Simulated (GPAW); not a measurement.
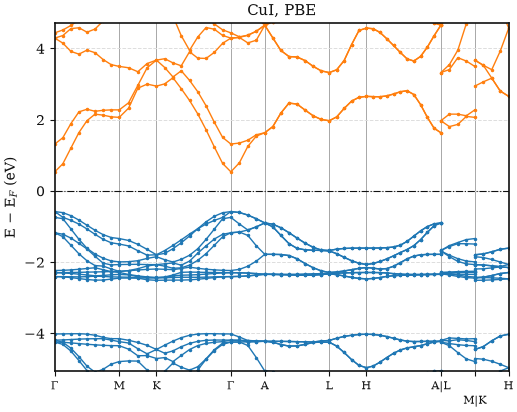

Band structure. Energies are counted from the Fermi level.

The material is wurtzite CuI, space group P6_3mc, 4 atoms in the cell; a = 4.310 Å, c = 7.090 Å (hexagonal axes).

GPAW 26.7.0; PBE, GPAW PAW data sets (gpaw-data 1.2.1), no spin polarisation, no spin-orbit coupling, 6×6×3 k mesh, 600 eV cutoff, Fermi-Dirac smearing of 0.05 eV.

**Is there a gap? Give its size, its kind and where the band edges lie.**

The bands leave a gap. The gap along this path is 1.12 eV and direct: both edges lie at Γ.

**What are the direct gaps at Γ, A and K?**

The direct gaps are 1.12 eV at Γ, 2.53 eV at A and 4.74 eV at K.

**How many bands meet at the valence-band top?**

Two bands meet at the valence-band top at Γ: it is doubly degenerate (spin aside). The next level lies only 0.16 eV lower.

Spin-orbit coupling is left out, which matters for I. LDA, GGA and most meta-GGA functionals understate gaps. The usual form of CuI is zincblende.

The PBE band structure behind this (4 atoms in its input) needed 5.5 min of wall time on one thread of AMD EPYC 7571. The host was shared with other jobs.
